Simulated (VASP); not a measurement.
**MnAs: structure and properties in VASP**

How well does PBE + D3(BJ) + U reproduce what experiment finds for MnAs? The cell is relaxed first, and properties follow on it. The steps: magnetic order: ferromagnetic, magnetic order: antiferromagnetic within the cell, magnetic order: antiferromagnetic, q = (0, 0, 1/2), magnetic order: antiferromagnetic, q = (1/2, 1/2, 1/2), magnetic order: antiferromagnetic, q = (1/2, 1/2, 0), the orders side by side, full relaxation (PBE + D3(BJ) + U), second relaxation, single point with fields (PBE + D3(BJ) + U), bands along the symmetry lines (PBE + D3(BJ) + U), total and projected DOS (PBE + D3(BJ) + U), independent-particle dielectric function (PBE + D3(BJ) + U) and electric field gradients (PBE + D3(BJ) + U). The start is a cell from a database of measured crystal structures.

Main program and level: VASP 6.6.1; PBE with D3(BJ), DFT+U (Mn d 3 eV), spin-polarised from a ferromagnetic start; plane waves and PAW (Mn_pv, As), in the first sound run; inputs show where later runs differ.

**Measured values to reproduce.**

“Local Symmetry Deviation from the Average Structure of MnAs Revealed by Pair Distribution Function” (2024, pmc:11337163) reports for MnAs, hexagonal NiAs-type (alpha), by synchrotron powder XRD, Rietveld (phase-pure powder from solid-state synthesis, 298 K): lattice constant a (a of hexagonal cell) 3.72132 ± 3e-05 Å [room-temperature average structure; PDF shows local orthorhombic distortion]; lattice constant c (c of hexagonal cell) 5.70548 ± 2e-05 Å [room-temperature average structure; PDF shows local orthorhombic distortion].

“Tunable Second-Order Structural Transition in As-Deficient MnAs” (2024, arxiv:2408.07781) quotes from earlier work for MnAs, hexagonal NiAs-type (stoichiometric single crystal from earlier work, 0 K): moment of Mn (saturation moment per Mn at 0 K, earlier single crystal) 3.4 ± 0.03 μB [literature value quoted from ref. [15]; 0 K value is necessarily extrapolated].

Report form: the programs' logs are mostly left out.

The database entry behind the starting cell differs from later determinations by our own check (0.1 to 0.3 % short, probably kX units), so it need not match the best structure at ambient conditions.

### Step 1. Set-up

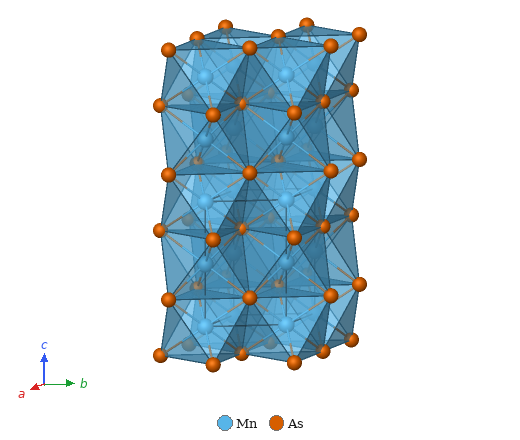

The cell as given, slightly off an axis (manganese blue, arsenic orange). 1×1×2 cells are drawn. Some periodic images of atoms are drawn too.

As a file:

```xyz
4
Lattice="3.7100 0.0000 0.0000 -1.8550 3.2130 0.0000 0.0000 0.0000 5.6910" Properties=species:S:1:pos:R:3 pbc="T T T"
Mn    0.0000    0.0000    0.0000
Mn    0.0000    0.0000    2.8455
As    0.0000    2.1420    1.4227
As    1.8550    1.0710    4.2683
```

### Step 2. Magnetic order: ferromagnetic

The properties of a magnet depend on its order, so a few collinear patterns are compared first on the cell as listed, beginning with all moments parallel. PBE, the usual starting point, adds the gradient of the density. A dispersion term adds the long-range attraction that semilocal functionals lack. D3 with Becke-Johnson damping keeps a finite attraction at short range. A Hubbard U penalises fractional filling of the localised shell, which semilocal functionals favour.

INCAR reads:

```
SYSTEM = MnAs
PREC = Accurate
ENCUT = 400
EDIFF = 1E-06
NELM = 100
ISMEAR = 0
SIGMA = 0.05
LREAL = .FALSE.
ALGO = Normal
GGA = PE
IVDW = 12
NBANDS = 31
ISPIN = 2
MAGMOM = 4 4 0 0
LDAU = .TRUE.
LDAUTYPE = 2
LDAUL = 2 -1
LDAUU = 3 0
LDAUJ = 0 0
LDAUPRINT = 1
LASPH = .TRUE.
LMAXMIX = 4
LORBIT = 11
LWAVE = .FALSE.
LCHARG = .FALSE.
KPAR = 8
ISIF = 2
```

POSCAR reads:

```
MnAs
1.0
    3.7100000000      0.0000000000      0.0000000000
   -1.8550000000      3.2129542480      0.0000000000
    0.0000000000      0.0000000000      5.6910000000
Mn As
2 2
Direct
    0.0000000000      0.0000000000      0.0000000000
    0.0000000000      0.0000000000      0.5000000000
    0.3333333333      0.6666666667      0.2500000000
    0.6666666667      0.3333333333      0.7500000000
```

KPOINTS reads:

```
Automatic mesh
0
Gamma
7 7 4
0 0 0
```

The projector-augmented-wave data sets are Mn_pv and As (PBE family, release 64).

On the command line:

```sh
$ mpirun -np 8 vasp_std
```

Wall time 16 s (8 MPI ranks of AMD EPYC 7R43, shared host); peak memory 1.5 GiB; 99 s of CPU time.

The k-mesh is coarse for a metal. A U on the itinerant d states of such a compound is hard to justify; it moves the bands at the Fermi level and favours large moments. At this level the cell is under a pressure of 5.7 GPa, so at these settings it is away from equilibrium.

Numbers from this step:

| Item | Value |
| --- | --- |
| SCF cycles | 16 |
| electrons | 36 |
| bands | 31 |
| irreducible k-points | 24 |
| symmetry operations | 24 |
| free energy (TOTEN) | -26.16 eV |
| energy at zero smearing | -26.16 eV |
| Fermi energy | 7.127 eV |
| pressure | 5.652 GPa |
| moment of the cell, from the last line of the log | 7.702 μB |
| metallic | yes |

Spin moment in the PAW sphere by atom:

```csv
atom,spin moment in the PAW sphere (μB)
Mn1,3.98
Mn2,3.98
As3,-0.18
As4,-0.18
```

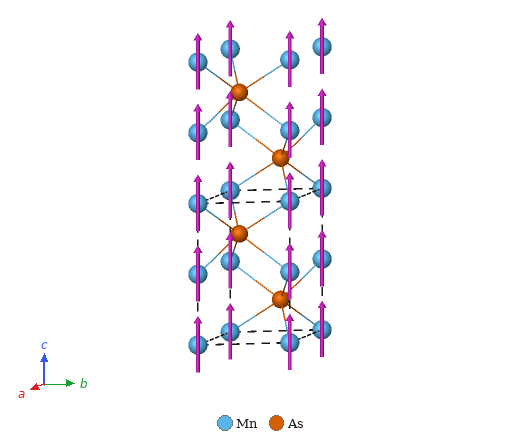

Spin moment in the PAW sphere as arrows, the longest 3.98 μB. Up and down stand for the sign. Arrows give size and sign along the axis of quantisation, drawn up and down the page. Bonds to atoms that aren't drawn are left out. 1×1×2 cells are drawn. Some periodic images of atoms are drawn too.

The run ends ferromagnetic with a largest moment of 3.98 μB, and the mesh shows no gap.

### Step 3. Magnetic order: antiferromagnetic within the cell

This step: PBE with D3(BJ), DFT+U (Mn d 3 eV), spin-polarised from an antiferromagnetic start; plane waves and PAW (Mn_pv, As) (VASP 6.6.1).

Next, a pattern with opposite moments.

INCAR, as its differences from that of step 2:

```diff
@@ -11,5 +11,5 @@
 IVDW = 12
-NBANDS = 31
+NBANDS = 26
 ISPIN = 2
-MAGMOM = 4 4 0 0
+MAGMOM = 4 -4 0 0
 LDAU = .TRUE.
```

POSCAR is that of step 2.

KPOINTS is that of step 2.

On the command line:

```sh
$ mpirun -np 8 vasp_std
```

It took 14 s on 8 MPI ranks; peak memory 1.5 GiB.

At this level the cell is under a pressure of 2.7 GPa, so at these settings it is away from equilibrium.

Numbers from this step:

```
SCF cycles              : 17
bands                   : 26
free energy (TOTEN)     : -25.81 eV
energy at zero smearing : -25.81 eV
Fermi energy            : 6.734 eV
pressure                : 2.709 GPa
```

Spin moment in the PAW sphere by atom:

```csv
atom,spin moment in the PAW sphere (μB)
Mn1,3.85
Mn2,-3.85
As3,0.00
As4,0.00
```

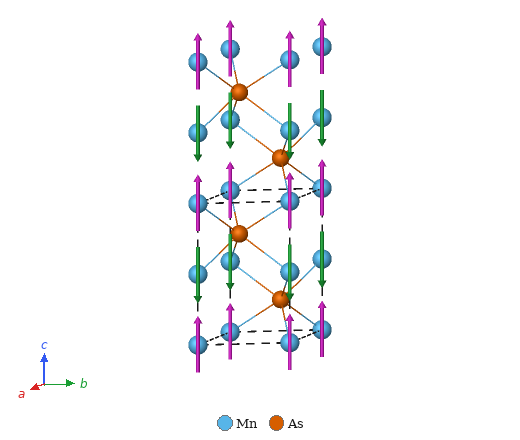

Spin moment in the PAW sphere as arrows, the longest 3.85 μB. Up and down stand for the sign. Arrows give size and sign along the axis of quantisation, drawn up and down the page. The two directions have two colours. Bonds to atoms that aren't drawn are left out. 1×1×2 cells are drawn. Some periodic images of atoms are drawn too.

The energy lies +89.1 meV an atom from the first pattern. The run ends antiferromagnetic with a largest moment of 3.85 μB, and the mesh shows no gap.

### Step 4. Magnetic order: antiferromagnetic, q = (0, 0, 1/2)

System of this step: MnAs. It takes space group P6_3/mmc (No. 194, hexagonal). The conventional cell has a = 3.710 Å, b = 3.710 Å, c = 5.691 Å, α = 90.00°, β = 90.00°, γ = 120.00°. Nearest to Mn lie 6 As at 2.57 Å and 2 Mn at 2.85 Å. As has 6 Mn at 2.57 Å nearest. Farther neighbours are not listed.

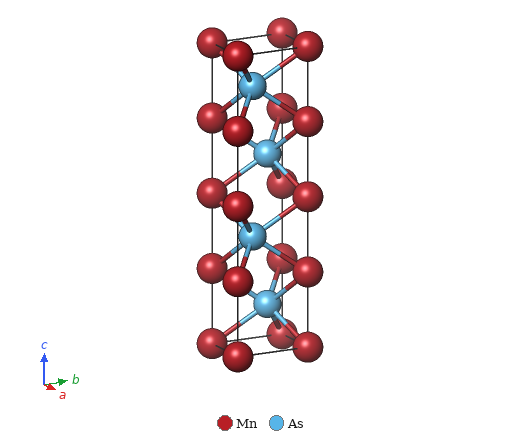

The cell of this step (manganese red, arsenic blue). Bonds to atoms that aren't drawn are left out. Some periodic images of atoms are drawn too.

Next, a pattern with opposite moments, which needs a doubled cell; q is given in the reciprocal vectors of the primitive cell.

INCAR, as its differences from that of step 3:

```diff
@@ -11,5 +11,5 @@
 IVDW = 12
-NBANDS = 26
+NBANDS = 48
 ISPIN = 2
-MAGMOM = 4 -4 0 0
+MAGMOM = 4 -4 4 -4 0 0 0 0
 LDAU = .TRUE.
```

POSCAR reads:

```
MnAs
1.0
    3.7100000000      0.0000000000      0.0000000000
   -1.8550000000      3.2129542480      0.0000000000
    0.0000000000      0.0000000000     11.3820000000
Mn As
4 4
Direct
    0.0000000000      0.0000000000      0.0000000000
    0.0000000000      0.0000000000      0.5000000000
    0.0000000000      0.0000000000      0.2500000000
    0.0000000000      0.0000000000      0.7500000000
    0.3333333333      0.6666666667      0.1250000000
    0.3333333333      0.6666666667      0.6250000000
    0.6666666667      0.3333333333      0.3750000000
    0.6666666667      0.3333333333      0.8750000000
```

KPOINTS reads:

```
Automatic mesh
0
Gamma
7 7 2
0 0 0
```

On the command line:

```sh
$ mpirun -np 8 vasp_std
```

Elapsed: 35 s, on 8 MPI ranks; peak memory 2.5 GiB.

At this level the cell is under a pressure of 3.6 GPa, so at these settings it is away from equilibrium.

Numbers from this step:

```
SCF cycles              : 16
electrons               : 72
bands                   : 48
irreducible k-points    : 16
symmetry operations     : 12
free energy (TOTEN)     : -51.9568 eV
energy at zero smearing : -51.9548 eV
Fermi energy            : 7.008 eV
pressure                : 3.623 GPa
```

Spin moment in the PAW sphere by atom:

```csv
atom,spin moment in the PAW sphere (μB)
Mn1,3.90
Mn2,-3.90
Mn3,3.90
Mn4,-3.90
As5,-0.19
As6,0.19
As7,0.00
As8,0.00
```

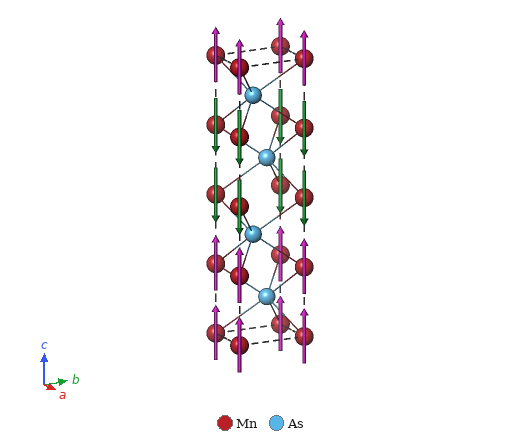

Spin moment in the PAW sphere as arrows, the longest 3.90 μB. Up and down stand for the sign. Arrows give size and sign along the axis of quantisation, drawn up and down the page. The two directions have two colours. Bonds to atoms that aren't drawn are left out. Some periodic images of atoms are drawn too.

Force by atom:

```csv
atom,x (eV/Å),y (eV/Å),z (eV/Å),size
Mn1,0.000,0.000,-0.436,0.436
Mn2,0.000,0.000,-0.436,0.436
Mn3,0.000,0.000,0.436,0.436
Mn4,0.000,0.000,0.436,0.436
As5,0.000,0.000,0.000,0.000
As6,0.000,0.000,0.000,0.000
As7,0.000,0.000,0.000,0.000
As8,0.000,0.000,0.000,0.000
```

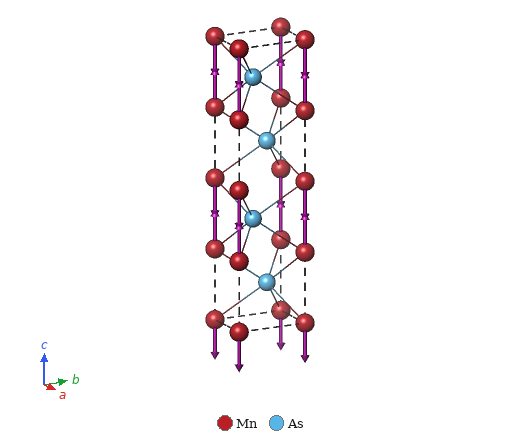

Force as arrows, the longest 0.436 eV/Å. Bonds to atoms that aren't drawn are left out. Some periodic images of atoms are drawn too.

The energy lies +46.0 meV an atom from the first pattern. The run ends antiferromagnetic with a largest moment of 3.90 μB, and the mesh shows no gap.

### Step 5. Magnetic order: antiferromagnetic, q = (1/2, 1/2, 1/2)

INCAR is that of step 4.

POSCAR reads:

```
MnAs
1.0
    7.4200000000      0.0000000000      0.0000000000
    1.8550000000      3.2129542480      0.0000000000
    3.7100000000      0.0000000000      5.6910000000
Mn As
4 4
Direct
    0.0000000000      0.0000000000      0.0000000000
    0.5000000000      0.0000000000      0.0000000000
    0.7500000000      0.0000000000      0.5000000000
    0.2500000000      0.0000000000      0.5000000000
    0.7083333333      0.6666666667      0.2500000000
    0.2083333333      0.6666666667      0.2500000000
    0.7916666667      0.3333333333      0.7500000000
    0.2916666667      0.3333333333      0.7500000000
```

KPOINTS reads:

```
Automatic mesh
0
Gamma
7 7 7
0 0 0
```

On the command line:

```sh
$ mpirun -np 8 vasp_std
```

Wall time 1.9 min (8 MPI ranks); peak memory 4 GiB.

At this level the cell is under a pressure of 4.8 GPa, so at these settings it is away from equilibrium.

Numbers from this step:

| Item | Value |
| --- | --- |
| SCF cycles | 17 |
| irreducible k-points | 64 |
| symmetry operations | 4 |
| free energy (TOTEN) | -51.8597 eV |
| energy at zero smearing | -51.8578 eV |
| Fermi energy | 6.887 eV |
| pressure | 4.798 GPa |

Spin moment in the PAW sphere by atom:

```csv
atom,spin moment in the PAW sphere (μB)
Mn1,3.91
Mn2,-3.91
Mn3,3.91
Mn4,-3.91
As5,-0.08
As6,0.08
As7,0.00
As8,0.00
```

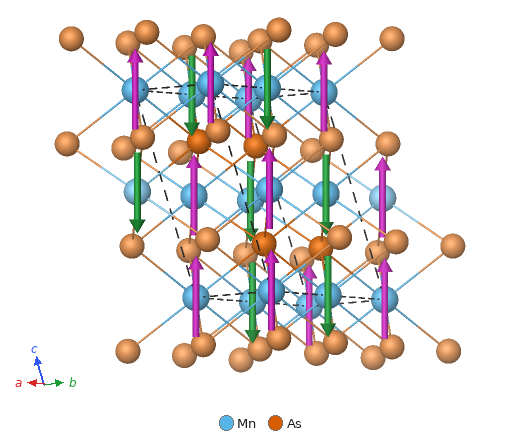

Spin moment in the PAW sphere as arrows, the longest 3.91 μB. Up and down stand for the sign. Arrows give size and sign along the axis of quantisation, drawn up and down the page. The two directions have two colours. Some periodic images of atoms are drawn too.

Force by atom:

```csv
atom,x (eV/Å),y (eV/Å),z (eV/Å),size
Mn1,-0.171,0.099,-0.162,0.256
Mn2,-0.171,0.099,-0.162,0.256
Mn3,-0.171,0.099,0.162,0.256
Mn4,-0.171,0.099,0.162,0.256
As5,0.173,-0.100,0.000,0.200
As6,0.173,-0.100,0.000,0.200
As7,0.169,-0.098,0.000,0.196
As8,0.169,-0.098,0.000,0.196
```

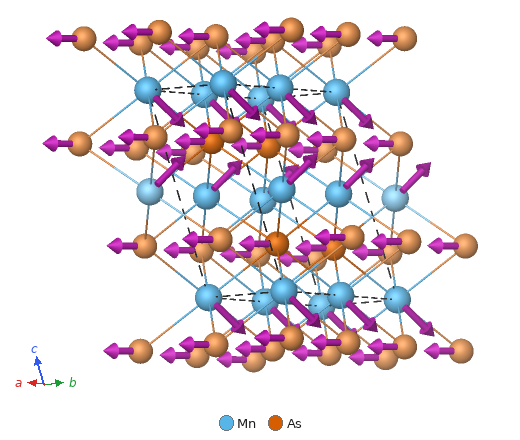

Force as arrows, the longest 0.256 eV/Å. Some periodic images of atoms are drawn too.

The energy lies +58.1 meV an atom from the first pattern. The run ends antiferromagnetic with a largest moment of 3.91 μB, and the mesh shows no gap.

### Step 6. Magnetic order: antiferromagnetic, q = (1/2, 1/2, 0)

INCAR is that of step 5.

POSCAR reads:

```
MnAs
1.0
    7.4200000000      0.0000000000      0.0000000000
    1.8550000000      3.2129542480      0.0000000000
    0.0000000000      0.0000000000      5.6910000000
Mn As
4 4
Direct
    0.0000000000      0.0000000000      0.0000000000
    0.5000000000      0.0000000000      0.0000000000
    0.0000000000      0.0000000000      0.5000000000
    0.5000000000      0.0000000000      0.5000000000
    0.8333333333      0.6666666667      0.2500000000
    0.3333333333      0.6666666667      0.2500000000
    0.1666666667      0.3333333333      0.7500000000
    0.6666666667      0.3333333333      0.7500000000
```

KPOINTS reads:

```
Automatic mesh
0
Gamma
7 7 4
0 0 0
```

On the command line:

```sh
$ mpirun -np 8 vasp_std
```

Run time: 63 s. Hardware: 8 MPI ranks; peak memory 3.6 GiB; 8.3 min of CPU time.

At this level the cell is under a pressure of 3.8 GPa, so at these settings it is away from equilibrium.

This step gave:

| Quantity | Value |
| --- | --- |
| irreducible k-points | 48 |
| symmetry operations | 8 |
| free energy (TOTEN) | -51.6699 eV |
| energy at zero smearing | -51.6676 eV |
| Fermi energy | 6.928 eV |
| pressure | 3.850 GPa |

Spin moment in the PAW sphere by atom:

```csv
atom,spin moment in the PAW sphere (μB)
Mn1,3.87
Mn2,-3.87
Mn3,3.87
Mn4,-3.87
As5,-0.03
As6,0.03
As7,-0.03
As8,0.03
```

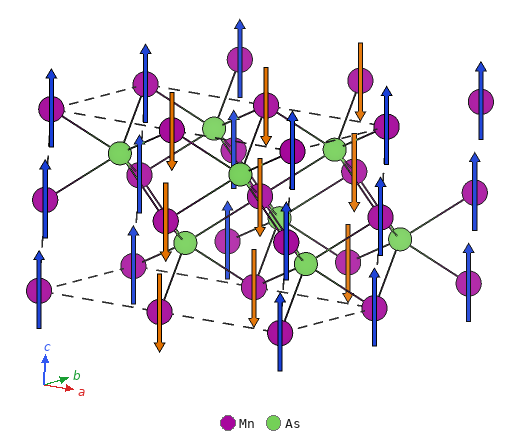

Spin moment in the PAW sphere as arrows, the longest 3.87 μB. Up and down stand for the sign. Arrows give size and sign along the axis of quantisation, drawn up and down the page. The two directions have two colours. Bonds to atoms that aren't drawn are left out. 1×2×1 cells are drawn. Some periodic images of atoms are drawn too.

Force by atom:

```csv
atom,x (eV/Å),y (eV/Å),z (eV/Å),size
Mn1,0.0000,0.0000,0.0000,0.0000
Mn2,0.0000,0.0000,0.0000,0.0000
Mn3,0.0000,0.0000,0.0000,0.0000
Mn4,0.0000,0.0000,0.0000,0.0000
As5,0.0611,-0.0353,0.0000,0.0706
As6,0.0611,-0.0353,0.0000,0.0706
As7,-0.0611,0.0353,0.0000,0.0706
As8,-0.0611,0.0353,0.0000,0.0706
```

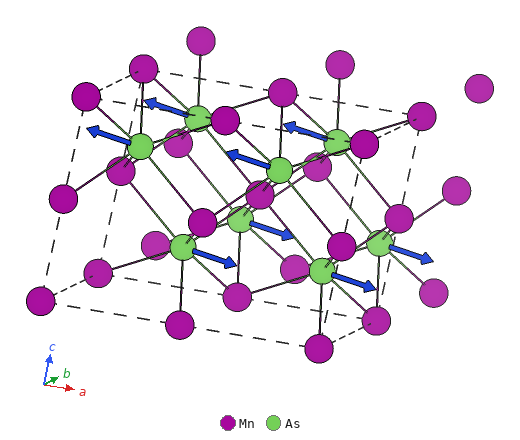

Force as arrows, the longest 0.0706 eV/Å. Bonds to atoms that aren't drawn are left out. 1×2×1 cells are drawn. Some periodic images of atoms are drawn too.

The energy lies +81.9 meV an atom from the first pattern. The run ends antiferromagnetic with a largest moment of 3.87 μB, and the mesh shows no gap.

### Step 7. The orders side by side

This step: collinear orders at PBE, DFT+U (Mn d 3 eV); plane waves and PAW (VASP 6.6.1).

No new run; the numbers come from the runs before.

Patterns, by row:

```csv
start,atoms,energy less that of the first (meV/atom),largest site moment (μB),end state
ferromagnetic,4,0,3.98,ferromagnetic
antiferromagnetic within the cell,4,89.1,3.85,antiferromagnetic
"antiferromagnetic, q = (0, 0, 1/2)",8,46,3.9,antiferromagnetic
"antiferromagnetic, q = (1/2, 1/2, 1/2)",8,58.1,3.91,antiferromagnetic
"antiferromagnetic, q = (1/2, 1/2, 0)",8,81.9,3.87,antiferromagnetic
```

The session goes on in the lowest magnetic state found: ferromagnetic. The next one lies 46.0 meV an atom higher.

(Continued in part 2 of 3.)

[Lines on the potential files, build, host, timing and source positions are cut from VASP's logs without a mark.]

[Logs are printed without paths, hosts, clocks, repeated set-up lines and the standing remarks that a program may print on its own settings, such as how far it seeks lower states.]

[Hosts, paths, dates, database ids (printed as entryN), source tags and the programs' standing remarks are cut or masked in the printed files.]

[A measured line is paired with the nearest computed mode of its activity, which favours agreement.]

[In band tables of VASP the shares of atoms and orbitals are scaled to a sum of 1 inside the atoms' spheres.]
